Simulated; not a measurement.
FeSb: geometry relaxation (part 1 of 3)

- system: FeSb (P6₃/mmc, 8 atoms in the cell)
- method: DFT PBE, scalar-relativistic, plane waves, PAW, spin-polarised

The structure derives from an entry of the Crystallography Open Database. Figures and captions count atoms from 1; the log counts them from 0 in places.

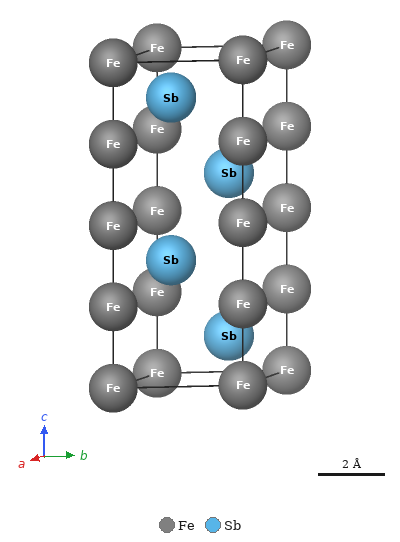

Fig. 1: The starting structure (spheres-only view of the cell of the calculation, seen slightly off an axis).

## Input
```yaml
crystal:
  lattice:
    - [4.0258777427, 0.0, 0.0]
    - [-2.0129388713, 3.4865123977, 0.0]
    - [0.0, 0.0, 10.0072469978]
  atoms:
    - { symbol: Fe, position: [0.0, 0.0, 0.0], spin: 1.52 }
    - { symbol: Fe, position: [0.0, 0.0, 0.25], spin: 1.52 }
    - { symbol: Sb, position: [0.3333333333, 0.6666666667, 0.125] }
    - { symbol: Sb, position: [0.6666666667, 0.3333333333, 0.375] }
    - { symbol: Fe, position: [0.0, 0.0, 0.5], spin: -1.52 }
    - { symbol: Fe, position: [0.0, 0.0, 0.75], spin: -1.52 }
    - { symbol: Sb, position: [0.3333333333, 0.6666666667, 0.625] }
    - { symbol: Sb, position: [0.6666666667, 0.3333333333, 0.875] }
basis:
  ecutwfc: 420
  ecutrho_ratio: 4
kpoints:
  mp_grid: { grid: [12, 12, 4] }
hamiltonian:
  xc: pbe
scf:
  occupations: { method: gaussian, width: 0.05 }
  lower_state_search: "off"
output:
  forces: true
  stress: true
  eigenvalues: true
  populations: true
magnetization:
  spin_polarized: true
relax:
  f_tol: 0.01
  max_steps: 30
  cell: { stress_tol: 0.05 }
checkpoint:
  read: start.run
  write: ck
  compress: false
  write_wavefunctions: false
  write_every: 100000
```

Command:
```bash
dft run input.yaml --threads 4 --pin off --max-ram 10240MiB --backend cpu --events-out ev --progress --plain --runs-dir out
```

## What the program printed
```
Warning: checkpoint.read: spin seed differs: saved 704555f3c4d8…, current b14a61597679…; the loaded state replaces the seed-built initial guess (but the starting_ns of a DFT+U solve that opens without the state's occupation matrices), so the run may converge into the producing seed's basin, or, where the symmetry group that follows from this deck's starting moments and starting_ns does not hold the saved magnetisation, lose that magnetisation at its first build. Where atoms have moved since the state was saved, this difference can also decide whether moments are moved with them. A self-consistent run of this deck without the state starts from its starting moments and, under a DFT+U term, its starting_ns
Engine: dft, aarch64-unknown-linux-gnu
Pseudopotentials: kind: paw
Pseudopotential: Fe, paw, valence charge 16, recommended cutoff 420 eV (normal), Fe.paw
Pseudopotential: Sb, paw, valence charge 15, recommended cutoff 420 eV (normal), Sb.paw
Functional definition: PBE
  parameter kappa = 0.804
  parameter beta = 0.06672455060314922
  exchange = pbe_x(kappa = kappa, mu = beta*pi^2/3)
  correlation = pbe_c(beta = beta)
Crystal: 8 atoms, lattice volume = 140.464 Å³
Basis set: ecut = 420 eV, 2745 PW (Γ), exchange–correlation on 54×54×144 points (8 copies of the dense FFT grid, shifted against one another)
Bands: 79, of which v1, the nominal top of the filled ones, is band 62 counted from 1 (61 counted from 0)
Symmetry: 12 space group operations
Space group: P-6m2 (ITA 187), of the structure as read, at distance tolerance 5.2e-5 Å
Magnetic group: BNS 187.214 (UNI 1444), of the structure as read, at distance tolerance 5.2e-5 Å
k-points: 57 of 576 (time reversal used)
Non-local potential: Fe, projectors of the file, l = 0: 3, l = 1: 2, l = 2: 3, l = 3: 1
Non-local potential: Sb, projectors of the file, l = 0: 2, l = 1: 2, l = 2: 2, l = 3: 2
PAW form: soft (Blöchl's): semilocal exchange-correlation on the pseudo side does not see the compensation charge
PAW one-centre angular grid: Fe, 590 points (default); XC on 64 Gauss nodes
PAW one-centre angular grid: Sb, 590 points (default); XC on 64 Gauss nodes
Initial density: read from a saved state, or passed on in memory by an earlier SCF of this step, an earlier step, the calling program or the single point that the run made first
Stability of the state it starts from, as read at its close in the collinear treatment: not read negative (Ritz values of 1 − χ₀K, real part plus size of imaginary part, from 0.33 to 0.34, by its mixing steps under the symmetry group of the SCF that read it); its run was given moments
Starting moments: Σ|m| = 6.08 μB on 4 of 8 sites; this step starts from the density that it was given
Initial wavefunctions: pseudopotential atomic-orbital guess
Functional: x = pbe(κ = 0.804, μ = 0.2195149727645171), c = pbe(β = 0.06672455060314922)
the translation (0, 0, 0.5) carries every atom to within crystal.symmetry.tolerance of an atom of its element with the starting moment reversed, but both spin channels are solved: the run starts from a saved state that isn't shown to keep it, or this solve from the single point that its walk made first
iter 1 solved again at ethr=1.96e-7 eV; its pass at ethr=3.10e-3 eV (dr2=2.43e-4 eV) is discarded
SCF iter   1: F=—  HF=-43859.399432 eV  |F-HF|=—  |Δ(HF+E_count)|=         —  Δρ=1.91e-4 (↑1.91e-4 ↓1.91e-4)  dr2=1.48e-5  dr2_m=3.45e-5  M=-0.000 μB ∫|m|=6.101 μB  β_m=0.30  ethr=1.96e-7  ⟨swp⟩=3.0  Hψ=55881  notcnv=0
preconditioner: auto → Kerker (q_TF=auto, 2.672 Å⁻¹)  [metal: Δε(μ)=0.005 eV  Ē_g=18.270 eV  σ=0.050 eV  W_gap=0.05  n_scr=50 (ndim 8)  ℏωp=30.1 eV  f_vac=0.003  D(μ)=9.31/eV (n_scr^D=94)]
spin=Collinear: Kerker preconditioning applied to the charge; magnetization (m = ρ↑ − ρ↓) channel mixes plain (no charge-response kernel on spin).
SCF iter   2: F=—  HF=-43859.399449 eV  |F-HF|=—  |Δ(HF+E_count)|=   1.74e-5  Δρ=1.63e-4 (↑1.63e-4 ↓1.63e-4)  dr2=5.07e-6  dr2_m=3.02e-5  M=0.000 μB ∫|m|=6.103 μB  β_m=0.65  ethr=1.20e-8  ⟨swp⟩=2.0  Hψ=9341  notcnv=0
SCF iter   3: F=—  HF=-43859.399467 eV  |F-HF|=—  |Δ(HF+E_count)|=   1.81e-5  Δρ=1.31e-4 (↑1.31e-4 ↓1.31e-4)  dr2=2.49e-5  dr2_m=1.46e-5  M=-0.000 μB ∫|m|=6.109 μB  β_m=0.75  ethr=4.09e-9  ⟨swp⟩=2.0  Hψ=16085  notcnv=0
SCF iter   4: F=—  HF=-43859.399477 eV  |F-HF|=—  |Δ(HF+E_count)|=   9.35e-6  Δρ=1.09e-4 (↑1.07e-4 ↓1.09e-4)  dr2=4.22e-5  dr2_m=3.90e-6  M=0.000 μB ∫|m|=6.116 μB  β_m=0.74  ethr=4.09e-9  ⟨swp⟩=2.4  Hψ=16173  notcnv=0
SCF iter   5: F=—  HF=-43859.399473 eV  |F-HF|=—  |Δ(HF+E_count)|=   3.64e-6  Δρ=4.52e-5 (↑4.52e-5 ↓2.94e-5)  dr2=3.53e-6  dr2_m=1.08e-6  M=-0.000 μB ∫|m|=6.120 μB  β_m=0.87  ethr=4.09e-9  ⟨swp⟩=2.0  Hψ=15612  notcnv=0
SCF iter   6: F=—  HF=-43859.399477 eV  |F-HF|=—  |Δ(HF+E_count)|=   4.08e-6  Δρ=1.47e-4 (↑1.34e-4 ↓1.47e-4)  dr2=1.56e-4  dr2_m=3.27e-6  M=0.003 μB ∫|m|=6.122 μB  β_m=0.87  ethr=2.84e-9  ⟨swp⟩=2.2  Hψ=15203  notcnv=0
SCF iter   7: F=—  HF=-43859.399473 eV  |F-HF|=—  |Δ(HF+E_count)|=   3.84e-6  Δρ=1.55e-5 (↑1.48e-5 ↓1.55e-5)  dr2=1.73e-6  dr2_m=4.00e-8  M=0.000 μB ∫|m|=6.123 μB  β_m=0.94  ethr=2.84e-9  ⟨swp⟩=2.0  Hψ=11059  notcnv=0
SCF iter   8: F=-43859.399473 eV  HF=-43859.399473 eV  |F-HF|=1.19e-8  |Δ(HF+E_count)|=   3.93e-8  Δρ=1.76e-6 (↑1.17e-6 ↓1.76e-6)  dr2=1.23e-8  dr2_m=8.11e-10  M=0.000 μB ∫|m|=6.123 μB  ethr=8.06e-11  ⟨swp⟩=3.0  Hψ=27191  notcnv=0
SCF 1 converged in 8 iterations: F = -43859.399473 eV  dr2 = 1.23e-8
  greatest PAW one-centre occupation: 1.002 electrons in one spin orbital (limit 2), on the Fe atom at site 1 (counted from 0), in its partial waves of l = 1
relax step   1: F+E_penalty+E_count = -43859.39947337 eV  Δ(F+E_penalty+E_count) = +0.000e0 eV  max|allowed force component| = 3.169e-1 eV/Å  Δτ_max = 0.0000 Å  P = +0.440 GPa  Ω = 140.464 Å³  (8 SCF iters, dr2 threshold 1.00e-7 eV, accepted)
Crystal: 8 atoms, lattice volume = 141.241 Å³
Basis set: ecut = 420 eV, 2793 PW (Γ), exchange–correlation on 54×54×144 points (8 copies of the dense FFT grid, shifted against one another)
Initial density: handed on by an earlier stage of this run
Initial wavefunctions: those handed on with the density
the translation (0, 0, 0.5) carries every atom to within crystal.symmetry.tolerance of an atom of its element with the starting moment reversed, but both spin channels are solved: the run starts from a saved state that isn't shown to keep it, or this solve from the single point that its walk made first
iter 1 solved again at ethr=5.34e-6 eV; its pass at ethr=3.10e-3 eV (dr2=6.62e-3 eV) is discarded
SCF iter   1: F=—  HF=-43859.411324 eV  |F-HF|=—  |Δ(HF+E_count)|=         —  Δρ=1.59e-3 (↑1.59e-3 ↓1.59e-3)  dr2=6.81e-3  dr2_m=1.97e-3  M=0.000 μB ∫|m|=6.173 μB  β_m=0.30  ethr=5.34e-6  ⟨swp⟩=2.5  Hψ=37458  notcnv=0
preconditioner: auto → Kerker (q_TF=auto, 2.670 Å⁻¹)  [metal: Δε(μ)=0.006 eV  Ē_g=18.252 eV  σ=0.050 eV  W_gap=0.07  n_scr=50 (ndim 8)  ℏωp=30.0 eV  f_vac=0.003  D(μ)=9.41/eV (n_scr^D=94)]
spin=Collinear: Kerker preconditioning applied to the charge; magnetization (m = ρ↑ − ρ↓) channel mixes plain (no charge-response kernel on spin).
SCF iter   2: F=—  HF=-43859.411384 eV  |F-HF|=—  |Δ(HF+E_count)|=   5.98e-5  Δρ=1.22e-3 (↑1.22e-3 ↓1.22e-3)  dr2=4.28e-3  dr2_m=1.19e-3  M=-0.000 μB ∫|m|=6.180 μB  β_m=0.65  ethr=5.34e-6  ⟨swp⟩=1.0  Hψ=9006  notcnv=0
SCF iter   3: F=—  HF=-43859.411836 eV  |F-HF|=—  |Δ(HF+E_count)|=   4.52e-4  Δρ=1.26e-3 (↑1.10e-3 ↓1.26e-3)  dr2=6.60e-3  dr2_m=1.62e-4  M=0.003 μB ∫|m|=6.218 μB  β_m=0.48  ethr=3.46e-6  ⟨swp⟩=2.0  Hψ=15116  notcnv=0
SCF iter   4: F=—  HF=-43859.411026 eV  |F-HF|=—  |Δ(HF+E_count)|=   8.11e-4  Δρ=4.86e-4 (↑4.86e-4 ↓2.55e-4)  dr2=4.91e-4  dr2_m=1.03e-4  M=-0.005 μB ∫|m|=6.220 μB  β_m=0.70  ethr=3.46e-6  ⟨swp⟩=2.0  Hψ=11512  notcnv=0
SCF iter   5: F=—  HF=-43859.411278 eV  |F-HF|=—  |Δ(HF+E_count)|=   2.52e-4  Δρ=1.19e-3 (↑9.62e-4 ↓1.19e-3)  dr2=8.98e-3  dr2_m=2.34e-4  M=0.025 μB ∫|m|=6.227 μB  β_m=0.70  ethr=3.96e-7  ⟨swp⟩=2.0  Hψ=10881  notcnv=0
SCF iter   6: F=—  HF=-43859.411074 eV  |F-HF|=—  |Δ(HF+E_count)|=   2.04e-4  Δρ=2.26e-4 (↑2.26e-4 ↓8.29e-5)  dr2=1.51e-4  dr2_m=1.53e-5  M=-0.003 μB ∫|m|=6.236 μB  β_m=0.84  ethr=3.96e-7  ⟨swp⟩=2.0  Hψ=10949  notcnv=0
SCF iter   7: F=—  HF=-43859.411076 eV  |F-HF|=—  |Δ(HF+E_count)|=   1.81e-6  Δρ=4.63e-5 (↑4.62e-5 ↓4.63e-5)  dr2=3.21e-6  dr2_m=2.31e-6  M=0.000 μB ∫|m|=6.244 μB  β_m=0.92  ethr=1.22e-7  ⟨swp⟩=1.0  Hψ=9006  notcnv=0
SCF iter   8: F=—  HF=-43859.411077 eV  |F-HF|=—  |Δ(HF+E_count)|=   1.23e-6  Δρ=4.66e-5 (↑4.66e-5 ↓3.00e-5)  dr2=9.95e-6  dr2_m=1.62e-7  M=-0.001 μB ∫|m|=6.250 μB  β_m=0.92  ethr=2.59e-9  ⟨swp⟩=2.0  Hψ=15737  notcnv=0
SCF iter   9: F=-43859.411076 eV  HF=-43859.411076 eV  |F-HF|=3.78e-7  |Δ(HF+E_count)|=   6.05e-7  Δρ=8.13e-6 (↑6.61e-6 ↓8.13e-6)  dr2=4.27e-7  dr2_m=1.20e-8  M=0.000 μB ∫|m|=6.250 μB  ethr=6.45e-10  ⟨swp⟩=3.2  Hψ=28554  notcnv=0
SCF 2 converged in 9 iterations: F = -43859.411076 eV  dr2 = 4.27e-7
relax step   2: F+E_penalty+E_count = -43859.41107587 eV  Δ(F+E_penalty+E_count) = -1.160e-2 eV  max|allowed force component| = 1.615e-1 eV/Å  Δτ_max = 0.0110 Å  P = -0.105 GPa  Ω = 141.241 Å³  energy of the carried Pulay correction = -3.314e-4 eV  (9 SCF iters, dr2 threshold 8.00e-7 eV, accepted)
Crystal: 8 atoms, lattice volume = 141.145 Å³
the translation (0, 0, 0.5) carries every atom to within crystal.symmetry.tolerance of an atom of its element with the starting moment reversed, but both spin channels are solved: the run starts from a saved state that isn't shown to keep it, or this solve from the single point that its walk made first
iter 1 solved again at ethr=5.49e-6 eV; its pass at ethr=3.10e-3 eV (dr2=6.81e-3 eV) is discarded
SCF iter   1: F=—  HF=-43859.415445 eV  |F-HF|=—  |Δ(HF+E_count)|=         —  Δρ=1.41e-3 (↑1.41e-3 ↓1.41e-3)  dr2=6.82e-3  dr2_m=1.23e-3  M=0.001 μB ∫|m|=6.250 μB  β_m=0.30  ethr=5.49e-6  ⟨swp⟩=2.1  Hψ=31854  notcnv=0
preconditioner: auto → Kerker (q_TF=auto, 2.670 Å⁻¹)  [metal: Δε(μ)=0.008 eV  Ē_g=18.255 eV  σ=0.050 eV  W_gap=0.09  n_scr=50 (ndim 8)  ℏωp=30.0 eV  f_vac=0.003  D(μ)=9.91/eV (n_scr^D=94)]
spin=Collinear: Kerker preconditioning applied to the charge; magnetization (m = ρ↑ − ρ↓) channel mixes plain (no charge-response kernel on spin).
SCF iter   2: F=—  HF=-43859.415509 eV  |F-HF|=—  |Δ(HF+E_count)|=   6.38e-5  Δρ=1.02e-3 (↑1.02e-3 ↓1.02e-3)  dr2=4.33e-3  dr2_m=6.21e-4  M=-0.000 μB ∫|m|=6.252 μB  β_m=0.65  ethr=5.49e-6  ⟨swp⟩=1.0  Hψ=9006  notcnv=0
SCF iter   3: F=—  HF=-43859.416004 eV  |F-HF|=—  |Δ(HF+E_count)|=   4.95e-4  Δρ=1.57e-3 (↑1.57e-3 ↓1.10e-3)  dr2=1.09e-2  dr2_m=1.20e-4  M=0.019 μB ∫|m|=6.246 μB  β_m=0.38  ethr=3.49e-6  ⟨swp⟩=2.0  Hψ=12301  notcnv=0  recentre
SCF iter   4: F=—  HF=-43859.415309 eV  |F-HF|=—  |Δ(HF+E_count)|=   6.95e-4  Δρ=8.89e-4 (↑8.32e-4 ↓8.89e-4)  dr2=6.10e-3  dr2_m=1.32e-4  M=-0.020 μB ∫|m|=6.251 μB  β_m=0.29  ethr=3.49e-6  ⟨swp⟩=2.0  Hψ=11253  notcnv=0
SCF iter   5: F=—  HF=-43859.415078 eV  |F-HF|=—  |Δ(HF+E_count)|=   2.30e-4  Δρ=1.82e-4 (↑1.82e-4 ↓1.78e-4)  dr2=1.64e-4  dr2_m=1.91e-5  M=0.002 μB ∫|m|=6.251 μB  β_m=0.50  ethr=3.49e-6  ⟨swp⟩=1.0  Hψ=9006  notcnv=0
SCF iter   6: F=—  HF=-43859.415079 eV  |F-HF|=—  |Δ(HF+E_count)|=   9.82e-7  Δρ=5.86e-5 (↑5.86e-5 ↓5.77e-5)  dr2=2.59e-5  dr2_m=1.69e-6  M=0.001 μB ∫|m|=6.251 μB  β_m=0.75  ethr=1.32e-7  ⟨swp⟩=2.0  Hψ=9720  notcnv=0
SCF iter   7: F=—  HF=-43859.415076 eV  |F-HF|=—  |Δ(HF+E_count)|=   3.11e-6  Δρ=2.94e-5 (↑2.94e-5 ↓1.27e-5)  dr2=3.69e-6  dr2_m=1.82e-7  M=0.001 μB ∫|m|=6.250 μB  β_m=0.88  ethr=2.09e-8  ⟨swp⟩=2.0  Hψ=11579  notcnv=0
SCF iter   8: F=—  HF=-43859.415076 eV  |F-HF|=—  |Δ(HF+E_count)|=   2.35e-7  Δρ=1.81e-5 (↑8.37e-6 ↓1.81e-5)  dr2=1.45e-6  dr2_m=5.69e-8  M=0.000 μB ∫|m|=6.250 μB  β_m=0.94  ethr=2.97e-9  ⟨swp⟩=1.1  Hψ=9035  notcnv=0
SCF iter   9: F=-43859.415076 eV  HF=-43859.415076 eV  |F-HF|=4.93e-8  |Δ(HF+E_count)|=   1.93e-8  Δρ=5.69e-6 (↑4.64e-6 ↓5.69e-6)  dr2=8.14e-8  dr2_m=1.22e-8  M=0.001 μB ∫|m|=6.250 μB  ethr=6.45e-10  ⟨swp⟩=4.0  Hψ=26178  notcnv=0
SCF 3 converged in 9 iterations: F = -43859.415076 eV  dr2 = 8.14e-8
relax step   3: F+E_penalty+E_count = -43859.41507579 eV  Δ(F+E_penalty+E_count) = -4.000e-3 eV  max|allowed force component| = 4.870e-3 eV/Å  Δτ_max = 0.0116 Å  P = +0.014 GPa  Ω = 141.145 Å³  energy of the carried Pulay correction = -2.904e-4 eV  (9 SCF iters, dr2 threshold 8.00e-7 eV, accepted)
Crystal: 8 atoms, lattice volume = 141.190 Å³
the translation (0, 0, 0.5) carries every atom to within crystal.symmetry.tolerance of an atom of its element with the starting moment reversed, but both spin channels are solved: the run starts from a saved state that isn't shown to keep it, or this solve from the single point that its walk made first
iter 1 solved again at ethr=1.59e-8 eV; its pass at ethr=3.10e-3 eV (dr2=1.97e-5 eV) is discarded
SCF iter   1: F=—  HF=-43859.415074 eV  |F-HF|=—  |Δ(HF+E_count)|=         —  Δρ=9.95e-5 (↑9.95e-5 ↓9.33e-5)  dr2=2.17e-5  dr2_m=7.53e-6  M=0.000 μB ∫|m|=6.253 μB  β_m=0.30  ethr=1.59e-8  ⟨swp⟩=2.9  Hψ=33886  notcnv=0
preconditioner: auto → Kerker (q_TF=auto, 2.670 Å⁻¹)  [metal: Δε(μ)=0.008 eV  Ē_g=18.255 eV  σ=0.050 eV  W_gap=0.09  n_scr=50 (ndim 8)  ℏωp=30.0 eV  f_vac=0.003  D(μ)=9.98/eV (n_scr^D=94)]
spin=Collinear: Kerker preconditioning applied to the charge; magnetization (m = ρ↑ − ρ↓) channel mixes plain (no charge-response kernel on spin).
SCF iter   2: F=—  HF=-43859.415072 eV  |F-HF|=—  |Δ(HF+E_count)|=   1.21e-6  Δρ=9.32e-5 (↑6.15e-5 ↓9.32e-5)  dr2=1.85e-5  dr2_m=4.81e-6  M=0.001 μB ∫|m|=6.254 μB  β_m=0.65  ethr=1.59e-8  ⟨swp⟩=1.0  Hψ=9006  notcnv=0
SCF iter   3: F=—  HF=-43859.415082 eV  |F-HF|=—  |Δ(HF+E_count)|=   9.29e-6  Δρ=1.85e-4 (↑1.85e-4 ↓1.29e-4)  dr2=1.91e-4  dr2_m=6.44e-6  M=-0.004 μB ∫|m|=6.255 μB  β_m=0.43  ethr=1.49e-8  ⟨swp⟩=2.0  Hψ=10760  notcnv=0  recentre
SCF iter   4: F=—  HF=-43859.415077 eV  |F-HF|=—  |Δ(HF+E_count)|=   4.53e-6  Δρ=4.64e-5 (↑3.59e-5 ↓4.64e-5)  dr2=6.27e-6  dr2_m=6.08e-7  M=0.000 μB ∫|m|=6.255 μB  β_m=0.42  ethr=1.49e-8  ⟨swp⟩=2.0  Hψ=10332  notcnv=0
SCF iter   5: F=—  HF=-43859.415080 eV  |F-HF|=—  |Δ(HF+E_count)|=   3.25e-6  Δρ=2.29e-5 (↑2.29e-5 ↓1.64e-5)  dr2=5.14e-7  dr2_m=3.29e-7  M=-0.000 μB ∫|m|=6.256 μB  β_m=0.63  ethr=5.05e-9  ⟨swp⟩=2.0  Hψ=13059  notcnv=0
SCF iter   6: F=—  HF=-43859.415081 eV  |F-HF|=—  |Δ(HF+E_count)|=   2.82e-7  Δρ=1.45e-5 (↑4.78e-6 ↓1.45e-5)  dr2=6.84e-7  dr2_m=4.38e-8  M=0.000 μB ∫|m|=6.257 μB  β_m=0.82  ethr=4.15e-10  ⟨swp⟩=2.2  Hψ=14174  notcnv=0
SCF iter   7: F=—  HF=-43859.415081 eV  |F-HF|=—  |Δ(HF+E_count)|=   1.76e-9  Δρ=6.73e-6 (↑6.73e-6 ↓3.25e-6)  dr2=1.48e-7  dr2_m=1.68e-8  M=-0.000 μB ∫|m|=6.257 μB  β_m=0.91  ethr=4.15e-10  ⟨swp⟩=1.5  Hψ=9115  notcnv=0
SCF iter   8: F=—  HF=-43859.415081 eV  |F-HF|=—  |Δ(HF+E_count)|=   1.67e-9  Δρ=2.89e-6 (↑2.89e-6 ↓1.21e-6)  dr2=1.80e-8  dr2_m=3.75e-9  M=-0.000 μB ∫|m|=6.258 μB  β_m=0.81  ethr=1.19e-10  ⟨swp⟩=1.0  Hψ=9006  notcnv=0
SCF iter   9: F=-43859.415081 eV  HF=-43859.415081 eV  |F-HF|=1.38e-10  |Δ(HF+E_count)|=  1.53e-10  Δρ=6.55e-7 (↑6.55e-7 ↓5.19e-7)  dr2=2.97e-10  dr2_m=3.83e-10  M=-0.000 μB ∫|m|=6.258 μB  ethr=1.10e-11  ⟨swp⟩=3.9  Hψ=22423  notcnv=0
the search or the solves at the SCF's close seem to have found levels that the self-consistency loop had missed (the run counts 2). By its estimate they hold under 1e-12 electrons; where the run keeps them, the occupations were computed again with them
SCF 4 converged in 9 iterations: F = -43859.415081 eV  dr2 = 2.97e-10
  greatest PAW one-centre occupation: 1.002 electrons in one spin orbital (limit 2), on the Fe atom at site 5 (counted from 0), in its partial waves of l = 1
relax step   4: F+E_penalty+E_count = -43859.41508065 eV  Δ(F+E_penalty+E_count) = -4.854e-6 eV  max|allowed force component| = 6.467e-4 eV/Å  Δτ_max = 0.0006 Å  P = -0.017 GPa  Ω = 141.190 Å³  energy of the carried Pulay correction = -3.096e-4 eV  (9 SCF iters, dr2 threshold 1.36e-8 eV, accepted)
Initial wavefunctions: pseudopotential atomic-orbital guess (no wavefunctions were taken with the density)
the translation (0, 0, 0.5) carries every atom to within crystal.symmetry.tolerance of an atom of its element with the starting moment reversed, but both spin channels are solved: the run starts from a saved state that isn't shown to keep it, or this solve from the single point that its walk made first
iter 1 solved again at ethr=1.46e-7 eV; its pass at ethr=3.10e-3 eV (dr2=1.81e-4 eV) is discarded
```

Timing: the PBE cell relaxation behind this (8 atoms in its input) took 2.9 min of wall time on 4 threads of Arm Neoverse V2, with a peak memory of 1.2 GiB. The host was shared, so the time is rough. The program was a development build.
